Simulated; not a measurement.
# How the atoms sit in ReB₂

ReB₂ (space group P6₃/mmc, No. 194), with a = 2.887 Å and c = 7.465 Å. This is the relaxed structure, by PBE with D3(BJ) dispersion.

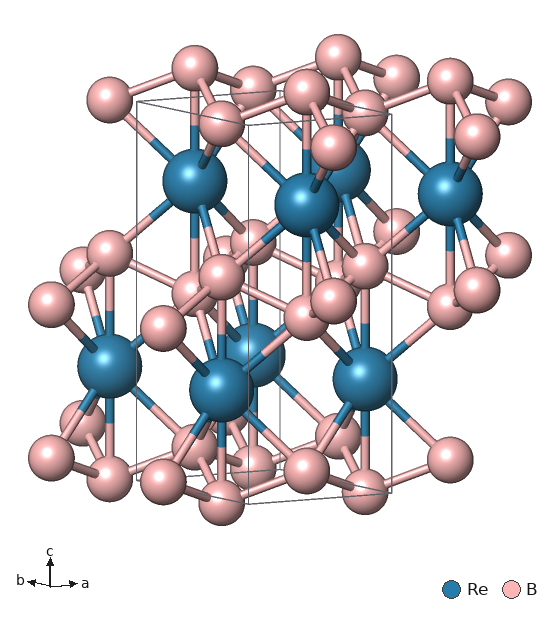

Thin lines mark the conventional cell. Atoms beyond the cell are drawn where they complete the neighbours of those inside.

Each Re has eight B neighbours, 2.22–2.25 Å away. Each B is bound to three B and four Re. Taken together, the bonds run through the whole crystal in three dimensions.

With 2 formula units in a cell of 53.9 Å³ the density is 12.81 g/cm³.

Cost of the run (cell relaxation, PBE+D3(BJ), ReB2, 6 atoms, k-mesh 12×12×4, cutoff 420 eV): 7.9 s of wall time on 4 threads of Arm Neoverse V2, shared host.
